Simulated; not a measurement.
# Formation energy of In_Si in SiO₂

In on a Si site (In_Si) in SiO₂ (P3₂21), in a supercell of 72 atoms. The total energies were computed with HSE06. Formation energies are given with chemical potentials of the pure elements. For Si that is the Si-rich limit. Other conditions shift all charge states alike, by an amount that depends on the compounds of In too. The solid line is the lowest formation energy, dotted lines continue each charge state, and the slope is the charge.

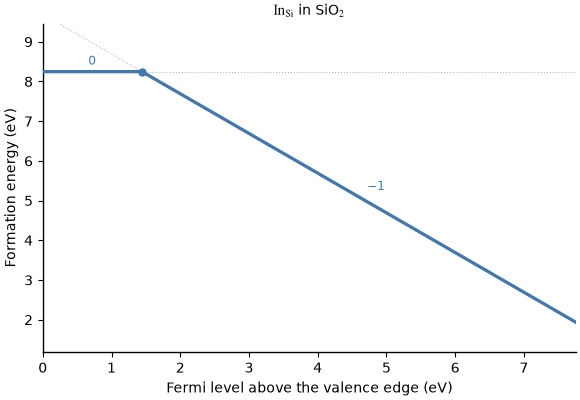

## Exercises

1. Which charge state is the lowest with the Fermi level 3.1 eV above the valence edge, and what does the defect cost there?
2. Where is the level ε(0/−1)?
3. Does it act as a donor or an acceptor when the Fermi level is in the middle of the gap?

## Answers

1. −1, at 6.59 eV.
2. 1.44 eV above the valence edge, which is 6.31 eV below the conduction edge.
3. As an acceptor: it is negatively charged.

Charge states from 0 to −1 were run. The corrections for finite cell size reach 0.21 eV. The gap is 7.75 eV in HSE06; for gaps this wide it too falls short as a rule. The chemical potential of In is that of the pure element; where a compound with the host's elements holds it more firmly, the true limit is lower, which raises all these energies alike and leaves the levels alone.

Wall times in the study that this comes from, which may hold more runs than are used here, all on 8 threads of Arm Neoverse V2, shared host:

| run | level | formula | atoms | charge | k-mesh | cutoff | wall time |
| --- | --- | --- | --- | --- | --- | --- | --- |
| relaxation of atoms, from a saved state | HSE06 | InSi23O48 | 72 | -1 | 1×1×1 | 420 eV | 4.6 min |
| relaxation of atoms, from a saved state | HSE06, spin-polarised | InSi23O48 | 72 | 0 | 1×1×1 | 420 eV | 53 min |
| relaxation of atoms | HSE06 | SiO2 | 18 | 0 | 2×2×1 | 420 eV | 18 s |
| SCF, from a saved state | HSE06 | InSi23O48 | 72 | -1 | 1×1×1 | 420 eV | 41 s |
| SCF and fields at the nuclei, from a saved state | HSE06, spin-polarised | InSi23O48 | 72 | 0 | 1×1×1 | 420 eV | 86 s |
| SCF and bands | HSE06 | SiO2 | 18 | 0 | 2×2×1 | 420 eV | 9 min |
| place-levels (post-processing) | HSE06 | InSi23O48 | 72 | 0 | – | – | 0.14 s |

Each time is that of one step. Some steps read the files of earlier runs, which need not all be listed here.
